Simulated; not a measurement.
## Single-point calculation, with input and output: Sr

- system: Sr (I4₁/amd, 2 atoms in the cell)
- method: DFT PBEsol+D4, scalar-relativistic, plane waves, PAW, no spin polarisation

The structure derives from a Materials Project entry. It belongs to a series of runs on one base structure; here: input drawn at random. Figures and captions count atoms from 1; the log counts them from 0 in places.

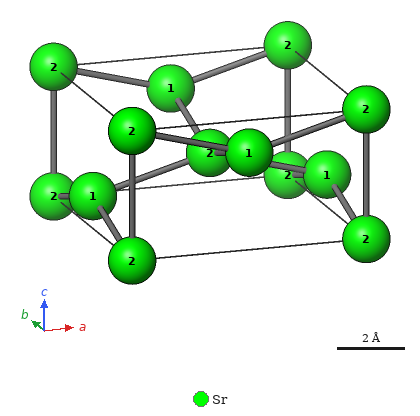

Figure 1. The input geometry (ball-and-stick view of the cell 2 times as large as that of the calculation, set on its symmetry axes, seen slightly off an axis; atoms are numbered from 1 in the order of the input).

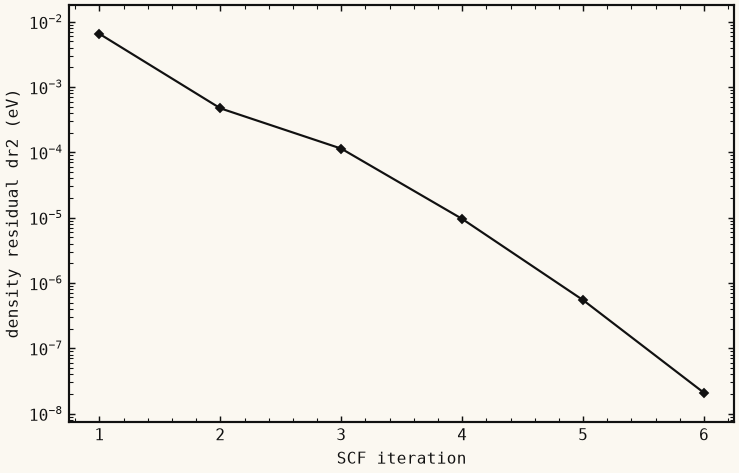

Figure 2. Convergence of the self-consistent field: density residual dr2 against the SCF iteration. The residual falls at every step.

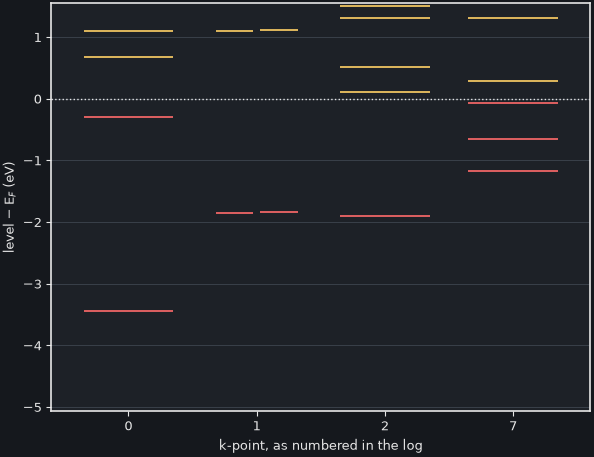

Figure 3. Kohn–Sham levels near the Fermi level (dotted) at the few k-points that the log prints; levels within 0.02 eV of each other stand side by side. The system is metallic on the full mesh.

The input that produced these results follows, with the program's output.

### Input file
```yaml
crystal:
  lattice:
    - [-3.706358277, 3.706358277, 2.0208764669]
    - [3.706358277, -3.706358277, 2.0208764669]
    - [3.706358277, 3.706358277, -2.0208764669]
  atoms:
    - { symbol: Sr, position: [0.75, 0.25, 0.5] }
    - { symbol: Sr, position: [0.0, 0.0, 0.0] }
basis:
  ecutwfc: 420
kpoints:
  mp_grid: { grid: [2, 3, 2] }
hamiltonian:
  xc: pbesol
  dispersion: d4
scf:
  occupations: { method: gaussian, width: 0.1 }
  mixing: { algorithm: anderson, preconditioner: ldos }
  max_iter: 300
output:
  forces: true
  stress: true
  eigenvalues: true
```

Launch command:
```bash
dft run input.yaml --threads 1 --pin off --max-ram 1331MiB --backend cpu --events-out ev --progress --plain --runs-dir out
```

### Output
```
Warning: crystal.symmetry: narrowed to the stabiliser of the k-point mesh — unitary ops 16 → 2; excluded 14 operations that carry a point of the 2×3×2 mesh (shift [0, 0, 0]) off the mesh (the run samples exactly the mesh kpoints.mp_grid names, as under crystal.symmetry.detect: false, and its converged state has the mesh's symmetry, not the crystal's; ε∞, the Born charges and the force constants of a linear response (`dielectric:` by the response, `phonons.method: dfpt`) are averaged over those of the crystal's operations that the state keeps within a tolerance, where `mesh_tensors`, `unaveraged_element` or `gamma_mean_max_change_ev_ang2` stands beside them; a row that `dielectric.field_direction` solves alone is averaged likewise, with nothing beside; a Γ-centred mesh of equal divisions is mapped onto itself by every operation and keeps the whole group, as does a half-shifted one under kpoints.further_shifts: images)
Engine: dft, x86_64-unknown-linux-gnu
Pseudopotentials: kind: paw
Pseudopotential: Sr, paw, valence charge 10, recommended cutoff 420 eV (normal), Sr.paw
Functional definition: PBEsol
  exchange = pbesol_x
  correlation = pbesol_c
Crystal: 2 atoms, lattice volume = 111.044 Å³
Basis set: ecut = 420 eV, 2167 PW (Γ), exchange–correlation on 80×80×80 points (8 copies of the dense FFT grid, shifted against one another)
Bands: 14, of which v1, the nominal top of the filled ones, is band 10 counted from 1 (9 counted from 0)
Symmetry: 2 space group operations
k-points: 8 of 12
Non-local potential: Sr, projectors of the file, l = 0: 3, l = 1: 2, l = 2: 2
PAW form: soft (Blöchl's): semilocal exchange-correlation on the pseudo side does not see the compensation charge
PAW frozen core: Sr, regenerated for the run's functional, and the local potential with it (the file was generated under x = pbe(κ = 0.804, μ = 0.2195149727645171), c = pbe(β = 0.06672455060314922))
PAW one-centre angular grid: Sr, 110 points (default); XC on 64 Gauss nodes
Initial density: superposition of atomic densities (neutral atoms: chi_scale 0, normalization atom), corrected by the library's trained network
Initial wavefunctions: pseudopotential atomic-orbital guess
Functional: x = pbesol(κ = 0.804, μ = 0.12345679012345678), c = pbesol(β = 0.046)
SCF iter   1: F=—  HF=-6984.186945 eV  |F-HF|=—  |Δ(HF+E_count)|=         —  Δρ=2.17e-3  dr2=6.52e-3  ethr=1.77e-3  ⟨swp⟩=8.2  Hψ=805  notcnv=0
SCF iter   2: F=—  HF=-6984.187016 eV  |F-HF|=—  |Δ(HF+E_count)|=   7.12e-5  Δρ=6.00e-4  dr2=4.72e-4  ethr=3.26e-5  ⟨swp⟩=2.2  Hψ=247  notcnv=0  κ⁻¹=1.0e0(r=1)
SCF iter   3: F=—  HF=-6984.187043 eV  |F-HF|=—  |Δ(HF+E_count)|=   2.69e-5  Δρ=2.55e-4  dr2=1.14e-4  ethr=2.36e-6  ⟨swp⟩=2.0  Hψ=182  notcnv=0  κ⁻¹=1.2e-1(r=2)
SCF iter   4: F=—  HF=-6984.187023 eV  |F-HF|=—  |Δ(HF+E_count)|=   2.06e-5  Δρ=7.84e-5  dr2=9.56e-6  ethr=5.70e-7  ⟨swp⟩=2.0  Hψ=177  notcnv=0  κ⁻¹=1.3e-2(r=3)
SCF iter   5: F=—  HF=-6984.187027 eV  |F-HF|=—  |Δ(HF+E_count)|=   4.67e-6  Δρ=1.78e-5  dr2=5.46e-7  ethr=4.78e-8  ⟨swp⟩=2.1  Hψ=183  notcnv=0  κ⁻¹=6.6e-4(r=4)
SCF iter   6: F=-6984.187027 eV  HF=-6984.187027 eV  |F-HF|=4.26e-9  |Δ(HF+E_count)|=   1.00e-7  Δρ=4.49e-6  dr2=2.08e-8  ethr=5.00e-10  ⟨swp⟩=7.4  Hψ=662  notcnv=0
SCF 1 converged in 6 iterations: F = -6984.187027 eV  dr2 = 2.08e-8
  greatest PAW one-centre occupation: 0.988 electrons in one spin orbital (limit 2), on the Sr atom at site 1 (counted from 0), in its partial waves of l = 0
SCF converged after 6 iterations
Stability not checked: this state was not tested for a lower state beside it, because the mixer in use, unlike msr1, does not test its closes by its own steps (another_mixer; see scf.mixing.algorithm and scf.lower_state_search)
Free energy (F): -6984.187027 eV
Harris-Foulkes:  -6984.187027 eV  (|F-HF|=4.26e-9)
Internal energy: -6984.160693 eV  (E = F + TS)
E sigma→0 (E₀):  -6984.173860 eV
Entropy (-TS):   -0.026334 eV (-13.167 meV/atom)
Fermi energy:    4.750106 eV
--- Per-component energies (eV) ---
  E_band       = -278.225038
  E_kinetic    = 482.675184
  E_local      = -1568.533203  (includes V_loc(G=0)·N_el)
  E_nonlocal   = 408.674754
  E_hartree    = 399.669397
  E_xc         = -338.733499
  E_vxc        = -316.910918  (∫ρ·V_xc dr)
  E_paw        = -5289.160419  (= ΣΔE_a)
  E_vpaw       = -83.472574  (= ΣTr[D̂ρ^β])
  E_aug_tail   = -0.000003  (compensation charges beyond the density's cutoff)
  E_ewald      = -1078.859421
  E_disp       = -0.162177  (pairwise vdW)
  E_core_change = 0.268695  (= ΣΔE_core)
  E_smearing   = -0.026334  (= −TS)
  E_closure    = -0.000000  (closes the sum)
  Σ components = -6984.187027   (vs F -6984.187027, Δ=0.00e0)
--- Forces (eV/Å), atoms counted from 1 ---
  atom   1  Sr     0.02020567     0.00858431     0.07634614
  atom   2  Sr    -0.02020567    -0.00858431    -0.07634614
  max |Σ_I F_I| component: 0.00e0 eV/Å
--- Stress (GPa, compression-positive) ---
       -1.165892       0.100181       0.176535
        0.100181       0.488991       0.211426
        0.176535       0.211426      -0.678850
  P = ⅓ Tr σ = -0.4519 GPa (-4.519 kbar)
--- Band table (eV; the first three rows and the last of 8) ---
  k-point 0: bands = ["-31.8284", "-31.7898", "-13.9368", "-13.9329", "-13.7134", "-13.7127", "-13.6953", "-13.6881", "1.3029", "4.4549", "5.4351", "5.8499", "6.4850", "7.4028"]
  k-point 1: bands = ["-31.8091", "-31.8090", "-13.8346", "-13.8342", "-13.8213", "-13.8213", "-13.6952", "-13.6950", "2.9013", "2.9107", "5.8541", "5.8599", "6.3486", "6.3597"]
  k-point 2: bands = ["-31.8140", "-31.7897", "-13.9232", "-13.8910", "-13.8560", "-13.8133", "-13.7354", "-13.6818", "2.8486", "4.8654", "5.2730", "6.0670", "6.2510", "6.3507"]
  k-point 7: bands = ["-31.8106", "-31.8025", "-13.9611", "-13.9485", "-13.7660", "-13.7502", "-13.6817", "-13.6679", "3.5861", "4.1017", "4.6866", "5.0377", "6.0619", "6.9275"]
```

### Key numbers

```tsv
quantity	value
outcome	converged
space group (tolerance 0.01 Å)	I4₁/amd (141)
electrons treated	20
free energy	−6984.1870 eV
Fermi energy	4.750 eV
gap on the k-point mesh	none (metallic)
pressure	−0.45 GPa
largest force (length of the vector)	0.079 eV/Å
hardware	1 thread of an x86-64 CPU, shared host
wall time	3 s
peak memory	0.32 GiB
```

### Remarks

The k-point mesh is coarse (a preliminary or cheap run), so energies and forces are approximate. Warnings of the run: the k-point mesh lowers the symmetry that the run can use.
